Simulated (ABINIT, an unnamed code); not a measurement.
# SiC (P6_3mc): one start, several treatments of the self-energy

Aim: compare treatments of exchange, screening and correlation for the gap of SiC (P6_3mc).

Program: ABINIT 10.8.3. Level of theory: PBE and many-body steps on it, plane waves. Results are calculated unless marked as measured.

**Experimental background.**

- Gap 3.33 eV: band gap at cryogenic temperature; bulk crystal (literature value) (quoted in “Silicon carbide diodes for neutron detection”, 2020, arxiv:2009.14696).

This is a report of a sequence of runs, with most program output left out.

**1. The starting structure**

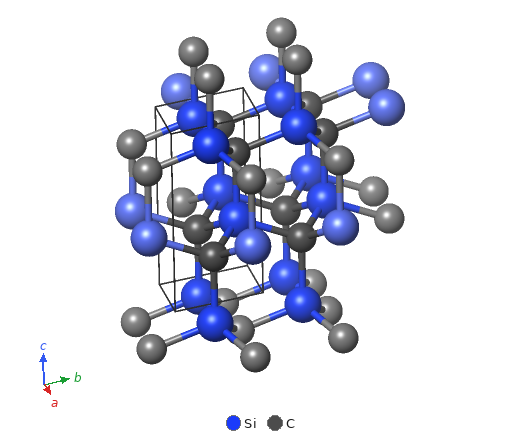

The starting structure, seen slightly off an axis (silicon blue, carbon dark grey). 2×2×1 cells are drawn. Some periodic images of atoms are drawn too.

The cell and positions are those that the Materials Project relaxed with its own functionals (PBE, PBE+U or r2SCAN), kept fixed.

**2. Empty states on the mesh, 6×6×4 mesh, 552 bands**

This step: ABINIT 10.8.3; DFT, PBE, plane waves, norm-conserving pseudopotentials.

The sums over transitions need many empty states on a uniform mesh; this step solves for them.

run.abi

```
acell 3*1.0 Angstrom
rprim 
  3.073513928196 0.000000000001 0.000000000000
  -1.536756964099 2.661741140703 0.000000000000
  0.000000000000 0.000000000000 5.045247710000
ntypat 2
znucl 14 6
natom 4
typat 1 1 2 2
xred 
  0.333333333333 0.666666666667 0.499602400000
  0.666666666667 0.333333333333 0.999602400000
  0.333333333333 0.666666666667 0.875397600000
  0.666666666667 0.333333333333 0.375397600000
pp_dirpath "pseudos"
pseudos "Si.upf, C.upf"
ecut 37
ngkpt 6 6 4
nshiftk 1
shiftk 0 0 0
kptopt 1
chksymbreak 0
irdden 1
istwfk *1
nband 552
prtvol 0
optdriver 6
gwr_task "HDIAGO"
paral_kgb 0
occopt 1
indata_prefix "in"
outdata_prefix "out"
tmpdata_prefix "tmp"
```

Command:

```console
> OMP_NUM_THREADS=1 mpirun -n 8 abinit run.abi > log
```

Wall time 70 s (8 MPI ranks of Arm Neoverse V1, shared host); peak memory 4.5 GiB.

This step gave:

| Property | Result |
| --- | --- |
| gap | 2.275 eV |
| k of the valence top | 0, 0, 0 |
| k of the conduction bottom | 0.3333, 0.3333, 0 |
| least direct gap | 3.985 eV |
| k points computed | 21 |
| lowest point of the top converged band, above the valence top | 296.0338 eV |

On this mesh the gap is 2.275 eV.

The density comes from a self-consistent run that is not shown.

**3. Screening, 6×6×4 mesh, 226 bands, screening to 247.6 eV**

The RPA dielectric matrix is built and inverted for each q.

This step: RPA screening on PBE, plane waves, norm-conserving pseudopotentials.

Changes to run.abi since step 2:

```diff
@@ -22,10 +22,11 @@
 chksymbreak 0
-irdden 1
 istwfk *1
-nband 552
-prtvol 0
-optdriver 6
-gwr_task "HDIAGO"
-paral_kgb 0
 occopt 1
+irdwfk 1
+optdriver 3
+nband 226
+ecuteps 9.1
+inclvkb 2
+awtr 1
+symchi 1
 indata_prefix "in"
```

Elapsed: 4.5 min, on 8 MPI ranks; peak memory 3.2 GiB.

This step gave:

- ε∞ with local fields, on this mesh, along the program's q direction: 6.856
- the same without local fields: 7.509
- plasma frequency: 23.12 eV
- plane waves in the screening matrix: 373

Local fields lower ε∞ by 9 %.

**4. G0W0, Godby-Needs plasmon pole**

The self-energy is evaluated for the states that the input lists, and the levels follow from it, in one-shot runs by the linearised quasiparticle equation.

This step: G0W0 on PBE, plane waves, norm-conserving pseudopotentials.

Changes to run.abi since step 3:

```diff
@@ -25,8 +25,19 @@
 irdwfk 1
-optdriver 3
+optdriver 4
 nband 226
+gwcalctyp 0
+ecutsigx 37
+symsigma 1
+nkptgw 3
+kptgw 
+  0.0000000000 0.0000000000 0.0000000000
+  0.3333333333 0.3333333333 0.0000000000
+  0.5000000000 0.0000000000 0.0000000000
+bdgw 
+  7 10
+  6 10
+  7 10
 ecuteps 9.1
-inclvkb 2
-awtr 1
-symchi 1
+irdscr 1
+ppmodel 1
 indata_prefix "in"
```

Run time: 77 s. Hardware: 8 MPI ranks; peak memory 3.9 GiB.

This step gave:

- G0W0 gap on the points computed: 3.011 eV
- starting gap on the mesh: 2.275 eV
- k of the valence top: 0, 0, 0
- k of the conduction bottom: 0.3333, 0.3333, 0
- Z at the valence top: 0.792
- Z at the conduction bottom: 0.824
- least direct G0W0 gap on the computed points: 4.922 eV

The gap on the mesh goes from 2.28 eV to 3.01 eV, a correction of +0.74 eV.

**5. G0W0, Hybertsen-Louie plasmon pole**

Changes to run.abi since step 4:

```diff
@@ -41,3 +41,3 @@
 irdscr 1
-ppmodel 1
+ppmodel 2
 indata_prefix "in"
```

The job ended after 74 s (8 MPI ranks; peak memory 3.6 GiB; 9.9 min of CPU time).

Numbers from this step:

```yaml
g0w0_gap_on_the_points_computed: 3.166 eV
starting_gap_on_the_mesh: 2.275 eV
k_of_the_valence_top: 0, 0, 0
k_of_the_conduction_bottom: 0.3333, 0.3333, 0
z_at_the_valence_top: 0.816
z_at_the_conduction_bottom: 0.842
least_direct_g0w0_gap_on_the_computed_points: 5.069 eV
```

Against G0W0 in ABINIT (6×6×4 mesh, 226 bands, screening to 247.6 eV, Godby-Needs plasmon pole), the gap moves by +0.155 eV.

**6. G0W0, von der Linden-Horsch plasmon pole**

Changes to run.abi since step 5:

```diff
@@ -41,3 +41,3 @@
 irdscr 1
-ppmodel 2
+ppmodel 3
 indata_prefix "in"
```

Elapsed: 31 s, on 8 MPI ranks; peak memory 3.3 GiB; 4.2 min of CPU time.

This step gave:

```yaml
g0w0_gap_on_the_points_computed: 2.982 eV
starting_gap_on_the_mesh: 2.275 eV
k_of_the_valence_top: 0, 0, 0
k_of_the_conduction_bottom: 0.3333, 0.3333, 0
least_direct_g0w0_gap_on_the_computed_points: 4.922 eV
```

Against G0W0 in ABINIT (6×6×4 mesh, 226 bands, screening to 247.6 eV, Godby-Needs plasmon pole), the gap moves by −0.029 eV.

**7. The runs together**

Times are wall times on 8 MPI ranks of Arm Neoverse V1, shared host, good to a factor of about two. A run's time includes the screening step that it read.

| run | mesh | bands | screening cutoff (eV) | DFT gap (eV) | gap on the mesh (eV) | direct (eV) | ε∞ used | time |
| --- | --- | --- | --- | --- | --- | --- | --- | --- |
| G0W0, Godby-Needs plasmon pole | 6×6×4 | 226 | 247.6 | 2.275 | 3.011 | 4.922 | 6.86 | 5.7 min |
| G0W0, Hybertsen-Louie plasmon pole | 6×6×4 | 226 | 247.6 | 2.275 | 3.166 | 5.069 | 6.86 | 5.7 min |
| G0W0, von der Linden-Horsch plasmon pole | 6×6×4 | 226 | 247.6 | 2.275 | 2.982 | 4.922 | 6.86 | 5 min |

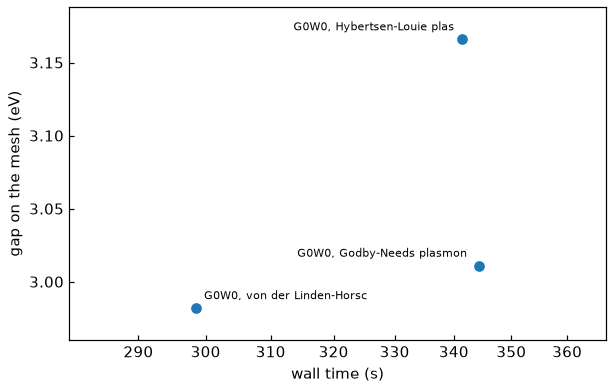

Result against wall time.

**8. What came out**

| Property | Result |
| --- | --- |
| G0W0, Godby-Needs plasmon pole | 3.011 eV |
| G0W0, Hybertsen-Louie plasmon pole | 3.166 eV |
| G0W0, von der Linden-Horsch plasmon pole | 2.982 eV |
| known limits | not at the basis limit |

**Reading.** G0W0, Hybertsen-Louie plasmon pole: +0.155 eV against G0W0, Godby-Needs plasmon pole. G0W0, von der Linden-Horsch plasmon pole: −0.029 eV against G0W0, Godby-Needs plasmon pole. Against experiment, by G0W0, Godby-Needs plasmon pole: the gap of 3.01 eV lies −0.32 eV from the measured 3.33 eV (kind not stated, quoted 2020). These are gaps on the mesh, at modest bands and cutoff. The calculation has static nuclei and no excitons; a measured gap holds zero-point and thermal motion, which mostly lowers it. Bands and cutoff are finite, so the gap is not at the basis limit. The miss can reach some tenths of an eV and take either sign; the mesh is an error of its own. In the G0W0 runs levels were corrected at 3 k points alone, so a gap called «on the mesh» is the least over those, and an edge elsewhere would be missed.

[Paths, hosts, dates, memory and timing lines, banners, echoed tables and standing remarks are left out of the program output.]

[Logs are printed without paths, hosts, clocks, repeated set-up lines and the standing remarks that a program may print on its own settings, such as how far it seeks lower states.]

[Runs of the session that timed out or met a known fault of the program may be left out.]

[Hosts, paths, dates, database ids (printed as entryN), source tags and the programs' standing remarks are cut or masked in the printed files.]

[G0W0 gaps are taken among the corrected bands and points alone; a level outside them can change the order at an edge.]

[Where the unnamed code stands beside ABINIT at settings called matched, ABINIT's density can come from a denser mesh and the files from another edition; pairs whose starting gaps differed by over 0.03 eV were left out, so agreement reads better than it is.]
